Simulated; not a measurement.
# Preparing Li9S3N (Pm-3m) as a host crystal, part 2 of 3

Aim: the runs on the perfect crystal Li9S3N (Pm-3m) that a defect calculation needs first.

Plane-wave PAW DFT, LDA; relaxation of the host's cell and atoms (the session's first sound run).

So far: Set-up; Host cell relaxation; Primitive cell on a dense mesh.

### Step 4. Self-consistent run

This step: plane-wave PAW DFT, LDA; single point of the defect-free supercell, a test of its k-points.

System of this step: Li9S3N (Pm-3m). The cell holds 78 atoms: 54 Li, 18 S and 6 N. Its edges and angles: a = 12.001 Å, b = 7.590 Å, c = 10.734 Å, α = 90.0°, β = 90.0°, γ = 108.4°.

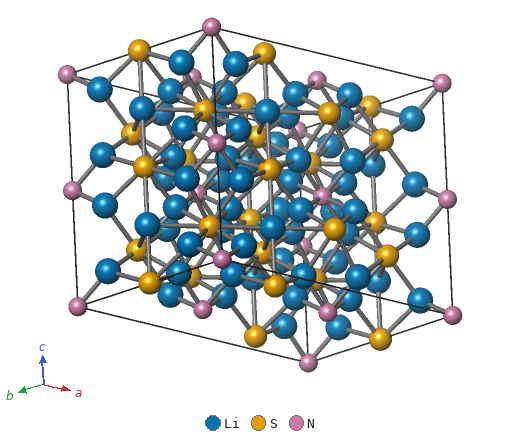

The cell of this step (lithium blue, sulfur orange, nitrogen pink). Some periodic images of atoms are drawn too.

File pristine.sampling/input.yaml:

```yaml
crystal:
  lattice:
    - [10.7342814415, 5.3671407207, 0.0]
    - [-5.3671407207, 5.3671407207, 0.0]
    - [0.0, 0.0, 10.7342814415]
  atoms:
    - { symbol: Li, position: [0.0, 0.217083681, 0.3914581595] }
    - { symbol: Li, position: [0.3333333333, 0.8837503477, 0.3914581595] }
    - { symbol: Li, position: [0.6666666667, 0.5504170143, 0.3914581595] }
    - { symbol: Li, position: [0.144722454, 0.072361227, 0.1085418405] }
    - { symbol: Li, position: [0.4780557873, 0.7390278937, 0.1085418405] }
    - { symbol: Li, position: [0.8113891207, 0.4056945603, 0.1085418405] }
    - { symbol: Li, position: [0.1886108793, 0.5943054397, 0.3914581595] }
    - { symbol: Li, position: [0.5219442127, 0.2609721063, 0.3914581595] }
    - { symbol: Li, position: [0.855277546, 0.927638773, 0.3914581595] }
    - { symbol: Li, position: [0.0, 0.782916319, 0.1085418405] }
    - { symbol: Li, position: [0.3333333333, 0.4495829857, 0.1085418405] }
    - { symbol: Li, position: [0.6666666667, 0.1162496523, 0.1085418405] }
    - { symbol: Li, position: [0.0, 0.217083681, 0.1085418405] }
    - { symbol: Li, position: [0.3333333333, 0.8837503477, 0.1085418405] }
    - { symbol: Li, position: [0.6666666667, 0.5504170143, 0.1085418405] }
    - { symbol: Li, position: [0.1886108793, 0.5943054397, 0.1085418405] }
    - { symbol: Li, position: [0.5219442127, 0.2609721063, 0.1085418405] }
    - { symbol: Li, position: [0.855277546, 0.927638773, 0.1085418405] }
    - { symbol: Li, position: [0.0, 0.5, 0.25] }
    - { symbol: Li, position: [0.3333333333, 0.1666666667, 0.25] }
    - { symbol: Li, position: [0.6666666667, 0.8333333333, 0.25] }
    - { symbol: Li, position: [0.0, 0.782916319, 0.3914581595] }
    - { symbol: Li, position: [0.3333333333, 0.4495829857, 0.3914581595] }
    - { symbol: Li, position: [0.6666666667, 0.1162496523, 0.3914581595] }
    - { symbol: Li, position: [0.144722454, 0.072361227, 0.3914581595] }
    - { symbol: Li, position: [0.4780557873, 0.7390278937, 0.3914581595] }
    - { symbol: Li, position: [0.8113891207, 0.4056945603, 0.3914581595] }
    - { symbol: S, position: [0.0, 0.5, 0.0] }
    - { symbol: S, position: [0.3333333333, 0.1666666667, 0.0] }
    - { symbol: S, position: [0.6666666667, 0.8333333333, 0.0] }
    - { symbol: S, position: [0.1666666667, 0.3333333333, 0.25] }
    - { symbol: S, position: [0.5, 0.0, 0.25] }
    - { symbol: S, position: [0.8333333333, 0.6666666667, 0.25] }
    - { symbol: S, position: [0.1666666667, 0.8333333333, 0.25] }
    - { symbol: S, position: [0.5, 0.5, 0.25] }
    - { symbol: S, position: [0.8333333333, 0.1666666667, 0.25] }
    - { symbol: "N", position: [0.0, 0.0, 0.0] }
    - { symbol: "N", position: [0.3333333333, 0.6666666667, 0.0] }
    - { symbol: "N", position: [0.6666666667, 0.3333333333, 0.0] }
    - { symbol: Li, position: [0.0, 0.217083681, 0.8914581595] }
    - { symbol: Li, position: [0.3333333333, 0.8837503477, 0.8914581595] }
    - { symbol: Li, position: [0.6666666667, 0.5504170143, 0.8914581595] }
    - { symbol: Li, position: [0.144722454, 0.072361227, 0.6085418405] }
    - { symbol: Li, position: [0.4780557873, 0.7390278937, 0.6085418405] }
    - { symbol: Li, position: [0.8113891207, 0.4056945603, 0.6085418405] }
    - { symbol: Li, position: [0.1886108793, 0.5943054397, 0.8914581595] }
    - { symbol: Li, position: [0.5219442127, 0.2609721063, 0.8914581595] }
    - { symbol: Li, position: [0.855277546, 0.927638773, 0.8914581595] }
    - { symbol: Li, position: [0.0, 0.782916319, 0.6085418405] }
    - { symbol: Li, position: [0.3333333333, 0.4495829857, 0.6085418405] }
    - { symbol: Li, position: [0.6666666667, 0.1162496523, 0.6085418405] }
    - { symbol: Li, position: [0.0, 0.217083681, 0.6085418405] }
    - { symbol: Li, position: [0.3333333333, 0.8837503477, 0.6085418405] }
    - { symbol: Li, position: [0.6666666667, 0.5504170143, 0.6085418405] }
    - { symbol: Li, position: [0.1886108793, 0.5943054397, 0.6085418405] }
    - { symbol: Li, position: [0.5219442127, 0.2609721063, 0.6085418405] }
    - { symbol: Li, position: [0.855277546, 0.927638773, 0.6085418405] }
    - { symbol: Li, position: [0.0, 0.5, 0.75] }
    - { symbol: Li, position: [0.3333333333, 0.1666666667, 0.75] }
    - { symbol: Li, position: [0.6666666667, 0.8333333333, 0.75] }
    - { symbol: Li, position: [0.0, 0.782916319, 0.8914581595] }
    - { symbol: Li, position: [0.3333333333, 0.4495829857, 0.8914581595] }
    - { symbol: Li, position: [0.6666666667, 0.1162496523, 0.8914581595] }
    - { symbol: Li, position: [0.144722454, 0.072361227, 0.8914581595] }
    - { symbol: Li, position: [0.4780557873, 0.7390278937, 0.8914581595] }
    - { symbol: Li, position: [0.8113891207, 0.4056945603, 0.8914581595] }
    - { symbol: S, position: [0.0, 0.5, 0.5] }
    - { symbol: S, position: [0.3333333333, 0.1666666667, 0.5] }
    - { symbol: S, position: [0.6666666667, 0.8333333333, 0.5] }
    - { symbol: S, position: [0.1666666667, 0.3333333333, 0.75] }
    - { symbol: S, position: [0.5, 0.0, 0.75] }
    - { symbol: S, position: [0.8333333333, 0.6666666667, 0.75] }
    - { symbol: S, position: [0.1666666667, 0.8333333333, 0.75] }
    - { symbol: S, position: [0.5, 0.5, 0.75] }
    - { symbol: S, position: [0.8333333333, 0.1666666667, 0.75] }
    - { symbol: "N", position: [0.0, 0.0, 0.5] }
    - { symbol: "N", position: [0.3333333333, 0.6666666667, 0.5] }
    - { symbol: "N", position: [0.6666666667, 0.3333333333, 0.5] }
basis:
  ecutwfc: 420
  xc_grid: 2
hamiltonian:
  xc: lda
kpoints:
  mp_grid: { grid: [1, 1, 1] }
scf:
  occupations: { method: fermi_dirac, width: 0.01 }
  max_iter: 80
```

Launch:

```
$ dft run input.yaml --threads 4 --pin off --max-ram 7536MiB --backend cpu --events-out ev --progress --plain --runs-dir out
```

Numbers of over 12 decimals in the logs are rounded to 6 here.

Log:

```text
[...]
Crystal: 78 atoms, lattice volume = 927.642 Å³
Basis set: ecut = 420 eV, 18037 PW (Γ), exchange–correlation on 162×108×144 points (8 copies of the dense FFT grid, shifted against one another)
Bands: 228, of which v1, the nominal top of the filled ones, is band 150 counted from 1 (149 counted from 0)
Symmetry: 48 space group operations
[...]
k-points: 1
[...]
SCF iter   1: F=—  HF=-28869.210435 eV  |F-HF|=—  |Δ(HF+E_count)|=         —  Δρ=7.40e-3  dr2=2.94e-1  ethr=1.77e-3  ⟨swp⟩=6.0  Hψ=976  notcnv=0  defer=48
[...]
SCF iter   6: F=-28868.877326 eV  HF=-28868.877326 eV  |F-HF|=1.19e-7  |Δ(HF+E_count)|=   9.07e-7  Δρ=4.65e-6  dr2=2.19e-7  ethr=3.09e-10  ⟨swp⟩=3.0  Hψ=397  notcnv=0
SCF 1 converged in 6 iterations: F = -28868.877326 eV  dr2 = 2.19e-7
[...]
SCF converged after 6 iterations
Free energy (F): -28868.877326 eV
[...]
Internal energy: -28868.877326 eV  (E = F + TS)
E sigma→0 (E₀):  -28868.877326 eV
Fermi energy:    5.080468 eV
[...]
```

Elapsed: 1.5 s, on 4 threads of Intel Xeon 6975P-C (Granite Rapids), shared host; peak memory 0.89 GiB.

This step gave:

| Item | Value |
| --- | --- |
| energy over dense mesh | 0.04054 eV/atom |

### Step 5. Defect free supercell relaxed from its symmetric sites

This cell, the one that will hold the defects, is built from the relaxed host. Its coarser k-points can move the atoms a little, so it is relaxed from the symmetric sites, as the reference for the test of stability.

This step: plane-wave PAW DFT, LDA; relaxation of the defect-free supercell from its symmetric sites.

pristine.symmetric/input.yaml, as its differences from pristine.sampling/input.yaml of step 4:

```diff
@@ -94 +94,12 @@
   max_iter: 80
+output:
+  forces: true
+relax:
+  f_tol: 0.01
+  max_steps: 60
+  escape_saddle: false
+checkpoint:
+  write: "../pristine.symmetric.run"
+  compress: false
+  write_wavefunctions: false
+  write_every: 100000
```

Log:

```text
[...]
Crystal: 78 atoms, lattice volume = 927.642 Å³
Basis set: ecut = 420 eV, 18037 PW (Γ), exchange–correlation on 162×108×144 points (8 copies of the dense FFT grid, shifted against one another)
Bands: 228, of which v1, the nominal top of the filled ones, is band 150 counted from 1 (149 counted from 0)
Symmetry: 48 space group operations
[...]
k-points: 1
[...]
SCF iter   1: F=—  HF=-28869.210445 eV  |F-HF|=—  |Δ(HF+E_count)|=         —  Δρ=7.40e-3  dr2=2.94e-1  ethr=1.77e-3  ⟨swp⟩=6.0  Hψ=976  notcnv=0  defer=48
[...]
SCF iter   6: F=-28868.877326 eV  HF=-28868.877326 eV  |F-HF|=1.44e-7  |Δ(HF+E_count)|=   8.87e-7  Δρ=4.90e-6  dr2=2.52e-7  ethr=8.33e-10  ⟨swp⟩=4.0  Hψ=529  notcnv=0
SCF 1 converged in 6 iterations: F = -28868.877326 eV  dr2 = 2.52e-7
[...]
relax step   1: F+E_penalty+E_count = -28868.87732617 eV  Δ(F+E_penalty+E_count) = +0.000e0 eV  max|allowed force component| = 7.490e-2 eV/Å  Δτ_max = 0.0000 Å  (6 SCF iters, dr2 threshold 2.50e-6 eV, accepted)
[...]
relax step   2: F+E_penalty+E_count = -28868.89080057 eV  Δ(F+E_penalty+E_count) = -1.347e-2 eV  max|allowed force component| = 3.326e-2 eV/Å  Δτ_max = 0.0076 Å  (6 SCF iters, dr2 threshold 3.51e-7 eV, accepted)
SCF iter   1: F=—  HF=-28868.896345 eV  |F-HF|=—  |Δ(HF+E_count)|=         —  Δρ=4.85e-4  dr2=2.19e-3  ethr=9.80e-6  ⟨swp⟩=5.0  Hψ=532  notcnv=0  defer=70
[...]
SCF iter   6: F=-28868.895506 eV  HF=-28868.895506 eV  |F-HF|=5.46e-11  |Δ(HF+E_count)|=   2.06e-9  Δρ=2.31e-7  dr2=6.73e-10  ethr=3.46e-12  ⟨swp⟩=2.0  Hψ=556  notcnv=0
SCF 3 converged in 6 iterations: F = -28868.895506 eV  dr2 = 6.73e-10
relax step   3: F+E_penalty+E_count = -28868.89550582 eV  Δ(F+E_penalty+E_count) = -4.705e-3 eV  max|allowed force component| = 8.824e-3 eV/Å  Δτ_max = 0.0084 Å  (6 SCF iters, accepted)
SCF converged after 6 iterations
Free energy (F): -28868.895506 eV
[...]
Internal energy: -28868.895506 eV  (E = F + TS)
E sigma→0 (E₀):  -28868.895506 eV
Fermi energy:    5.075856 eV
[...]
--- Forces (eV/Å), atoms counted from 1 ---
  atom   1  Li    -0.00492085     0.00492085     0.00436810
  atom   2  Li    -0.00492085     0.00492085     0.00436810
  atom   3  Li    -0.00492085     0.00492085     0.00436810
  atom   4  Li     0.00286602     0.00286602    -0.00882416
  atom   5  Li     0.00286602     0.00286602    -0.00882416
  atom   6  Li     0.00286602     0.00286602    -0.00882416
  atom   7  Li    -0.00286602    -0.00286602     0.00882416
  atom   8  Li    -0.00286602    -0.00286602     0.00882416
  atom   9  Li    -0.00286602    -0.00286602     0.00882416
  atom  10  Li     0.00492085    -0.00492085    -0.00436810
  atom  11  Li     0.00492085    -0.00492085    -0.00436810
  atom  12  Li     0.00492085    -0.00492085    -0.00436810
  atom  13  Li    -0.00492085     0.00492085    -0.00436810
  atom  14  Li    -0.00492085     0.00492085    -0.00436810
  atom  15  Li    -0.00492085     0.00492085    -0.00436810
  atom  16  Li    -0.00286602    -0.00286602    -0.00882416
  atom  17  Li    -0.00286602    -0.00286602    -0.00882416
  atom  18  Li    -0.00286602    -0.00286602    -0.00882416
  atom  19  Li    -0.00000000    -0.00000000    -0.00000000
  atom  20  Li    -0.00000000    -0.00000000     0.00000000
  atom  21  Li     0.00000000    -0.00000000     0.00000000
  atom  22  Li     0.00492085    -0.00492085     0.00436810
  atom  23  Li     0.00492085    -0.00492085     0.00436810
  atom  24  Li     0.00492085    -0.00492085     0.00436810
  atom  25  Li     0.00286602     0.00286602     0.00882416
  atom  26  Li     0.00286602     0.00286602     0.00882416
  atom  27  Li     0.00286602     0.00286602     0.00882416
  atom  28  S      0.00000000    -0.00000000     0.00000000
  atom  29  S      0.00000000     0.00000000     0.00000000
  atom  30  S      0.00000000     0.00000000    -0.00000000
  atom  31  S      0.00000000    -0.00000000    -0.00000000
  atom  32  S     -0.00000000     0.00000000     0.00000000
  atom  33  S     -0.00000000    -0.00000000     0.00000000
  atom  34  S      0.00000000     0.00000000    -0.00000000
  atom  35  S      0.00000000     0.00000000     0.00000000
  atom  36  S     -0.00000000     0.00000000     0.00000000
  atom  37  N      0.00000000    -0.00000000     0.00000000
  atom  38  N      0.00000000     0.00000000    -0.00000000
  atom  39  N      0.00000000     0.00000000     0.00000000
  atom  40  Li    -0.00492085     0.00492085     0.00436810
[...]
atom  67  S      0.00000000     0.00000000    -0.00000000
  atom  68  S      0.00000000     0.00000000     0.00000000
  atom  69  S     -0.00000000     0.00000000     0.00000000
  atom  70  S      0.00000000    -0.00000000     0.00000000
  atom  71  S      0.00000000     0.00000000    -0.00000000
  atom  72  S      0.00000000    -0.00000000    -0.00000000
  atom  73  S      0.00000000     0.00000000     0.00000000
  atom  74  S      0.00000000    -0.00000000    -0.00000000
  atom  75  S     -0.00000000    -0.00000000     0.00000000
  atom  76  N      0.00000000     0.00000000    -0.00000000
  atom  77  N     -0.00000000     0.00000000     0.00000000
  atom  78  N      0.00000000     0.00000000    -0.00000000
  max |Σ_I F_I| component: 1.30e-17 eV/Å
--- Relaxed structure (3 steps of the walk, 3 accepted, 0 SCFs on fresh bases) ---
  F+E_penalty+E_count = -28868.89550582 eV   max|allowed force component| = 8.824e-3 eV/Å
  atoms:
    - { symbol: Li, position: [-1.3877787807814457e-17, 0.217702, 0.392697] }
    - { symbol: Li, position: [0.333333, 0.884369, 0.392697] }
    - { symbol: Li, position: [0.666667, 0.551036, 0.392697] }
    - { symbol: Li, position: [0.144040, 0.072020, 0.109548] }
    - { symbol: Li, position: [0.477373, 0.738686, 0.109548] }
    - { symbol: Li, position: [0.810706, 0.405353, 0.109548] }
    - { symbol: Li, position: [0.189294, 0.594647, 0.390452] }
    - { symbol: Li, position: [0.522627, 0.261314, 0.390452] }
    - { symbol: Li, position: [0.855960, 0.927980, 0.390452] }
    - { symbol: Li, position: [-1.1102230246251565e-16, 0.782298, 0.107303] }
    - { symbol: Li, position: [0.333333, 0.448964, 0.107303] }
    - { symbol: Li, position: [0.666667, 0.115631, 0.107303] }
    - { symbol: Li, position: [-1.3877787807814457e-17, 0.217702, 0.107303] }
    - { symbol: Li, position: [0.333333, 0.884369, 0.107303] }
    - { symbol: Li, position: [0.666667, 0.551036, 0.107303] }
    - { symbol: Li, position: [0.189294, 0.594647, 0.109548] }
    - { symbol: Li, position: [0.522627, 0.261314, 0.109548] }
    - { symbol: Li, position: [0.855960, 0.927980, 0.109548] }
    - { symbol: Li, position: [0.0, 0.500000, 0.250000] }
    - { symbol: Li, position: [0.333333, 0.166667, 0.250000] }
    - { symbol: Li, position: [0.666667, 0.833333, 0.250000] }
    - { symbol: Li, position: [-1.1102230246251565e-16, 0.782298, 0.392697] }
    - { symbol: Li, position: [0.333333, 0.448964, 0.392697] }
    - { symbol: Li, position: [0.666667, 0.115631, 0.392697] }
    - { symbol: Li, position: [0.144040, 0.072020, 0.390452] }
    - { symbol: Li, position: [0.477373, 0.738686, 0.390452] }
    - { symbol: Li, position: [0.810706, 0.405353, 0.390452] }
    - { symbol: S, position: [0.0, 0.500000, 0] }
    - { symbol: S, position: [0.333333, 0.166667, 0] }
    - { symbol: S, position: [0.666667, 0.833333, 0] }
    - { symbol: S, position: [0.166667, 0.333333, 0.250000] }
    - { symbol: S, position: [0.5, -5.551115123125783e-17, 0.250000] }
    - { symbol: S, position: [0.833333, 0.666667, 0.250000] }
    - { symbol: S, position: [0.166667, 0.833333, 0.250000] }
    - { symbol: S, position: [0.500000, 0.500000, 0.250000] }
    - { symbol: S, position: [0.833333, 0.166667, 0.250000] }
    - { symbol: N, position: [0, 0, 0] }
    - { symbol: N, position: [0.333333, 0.666667, 0] }
    - { symbol: N, position: [0.666667, 0.333333, 0] }
    - { symbol: Li, position: [-1.3877787807814457e-17, 0.217702, 0.892697] }
    - { symbol: Li, position: [0.333333, 0.884369, 0.892697] }
    - { symbol: Li, position: [0.666667, 0.551036, 0.892697] }
    - { symbol: Li, position: [0.144040, 0.072020, 0.609548] }
    - { symbol: Li, position: [0.477373, 0.738686, 0.609548] }
    - { symbol: Li, position: [0.810706, 0.405353, 0.609548] }
    - { symbol: Li, position: [0.189294, 0.594647, 0.890452] }
    - { symbol: Li, position: [0.522627, 0.261314, 0.890452] }
    - { symbol: Li, position: [0.855960, 0.927980, 0.890452] }
    - { symbol: Li, position: [-1.1102230246251565e-16, 0.782298, 0.607303] }
    - { symbol: Li, position: [0.333333, 0.448964, 0.607303] }
    - { symbol: Li, position: [0.666667, 0.115631, 0.607303] }
    - { symbol: Li, position: [-1.3877787807814457e-17, 0.217702, 0.607303] }
    - { symbol: Li, position: [0.333333, 0.884369, 0.607303] }
    - { symbol: Li, position: [0.666667, 0.551036, 0.607303] }
    - { symbol: Li, position: [0.189294, 0.594647, 0.609548] }
    - { symbol: Li, position: [0.522627, 0.261314, 0.609548] }
    - { symbol: Li, position: [0.855960, 0.927980, 0.609548] }
    - { symbol: Li, position: [0.0, 0.500000, 0.750000] }
    - { symbol: Li, position: [0.333333, 0.166667, 0.750000] }
    - { symbol: Li, position: [0.666667, 0.833333, 0.750000] }
    - { symbol: Li, position: [-1.1102230246251565e-16, 0.782298, 0.892697] }
    - { symbol: Li, position: [0.333333, 0.448964, 0.892697] }
    - { symbol: Li, position: [0.666667, 0.115631, 0.892697] }
    - { symbol: Li, position: [0.144040, 0.072020, 0.890452] }
    - { symbol: Li, position: [0.477373, 0.738686, 0.890452] }
    - { symbol: Li, position: [0.810706, 0.405353, 0.890452] }
    - { symbol: S, position: [0.0, 0.500000, 0.500000] }
    - { symbol: S, position: [0.333333, 0.166667, 0.500000] }
    - { symbol: S, position: [0.666667, 0.833333, 0.500000] }
    - { symbol: S, position: [0.166667, 0.333333, 0.750000] }
    - { symbol: S, position: [0.5, -5.551115123125783e-17, 0.750000] }
    - { symbol: S, position: [0.833333, 0.666667, 0.750000] }
    - { symbol: S, position: [0.166667, 0.833333, 0.750000] }
    - { symbol: S, position: [0.500000, 0.500000, 0.750000] }
    - { symbol: S, position: [0.833333, 0.166667, 0.750000] }
    - { symbol: N, position: [0, 0, 0.500000] }
    - { symbol: N, position: [0.333333, 0.666667, 0.500000] }
    - { symbol: N, position: [0.666667, 0.333333, 0.500000] }
```

Elapsed: 4.6 s, on 4 threads; peak memory 0.92 GiB.

The steps of the relaxation:

| step | energy less that of the first step (eV) | largest force component (eV/Å) |
| --- | --- | --- |
| 1 | 0.0000 | 0.0749 |
| 2 | -0.0135 | 0.0333 |
| 3 | -0.0182 | 0.0088 |

Forces are held to the 48 operations that the run works with; a distortion that breaks them can't arise in this run.

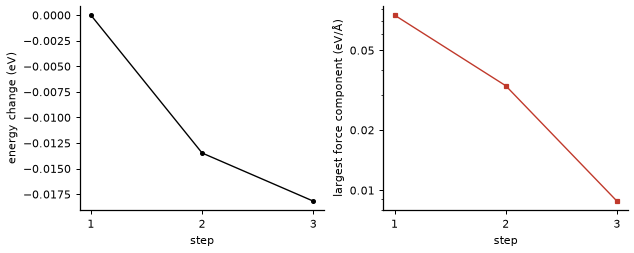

Energy and largest force along the relaxation.

The atoms that moved most (Å):

| atom | dx | dy | dz | length |
| --- | --- | --- | --- | --- |
| Li50 | 0.003 | -0.003 | -0.013 | 0.014 |
| Li54 | -0.003 | 0.003 | -0.013 | 0.014 |
| Li11 | 0.003 | -0.003 | -0.013 | 0.014 |
| Li15 | -0.003 | 0.003 | -0.013 | 0.014 |
| Li23 | 0.003 | -0.003 | 0.013 | 0.014 |
| Li3 | -0.003 | 0.003 | 0.013 | 0.014 |
| Li62 | 0.003 | -0.003 | 0.013 | 0.014 |
| Li42 | -0.003 | 0.003 | 0.013 | 0.014 |

The relaxation ends 0.2 meV an atom lower, with a largest force component of 0.0088 eV/Å.

(Continued in part 3 of 3.)

[Logs are printed without paths, hosts, clocks, repeated set-up lines and the standing remarks that a program may print on its own settings, such as how far it seeks lower states.]

[Hosts, paths, dates, database ids (printed as entryN), source tags and the programs' standing remarks are cut or masked in the printed files.]

[Runs of the host that timed out are not shown.]

[For some hosts the program warned that the k-mesh of the response run may be too coarse for force constants and the static dielectric constant; such warnings are not always shown.]

[The program warned that the k-mesh of a response run behind this text may be too coarse: force constants, and the static dielectric constant and all else formed from them, are not shown converged.]
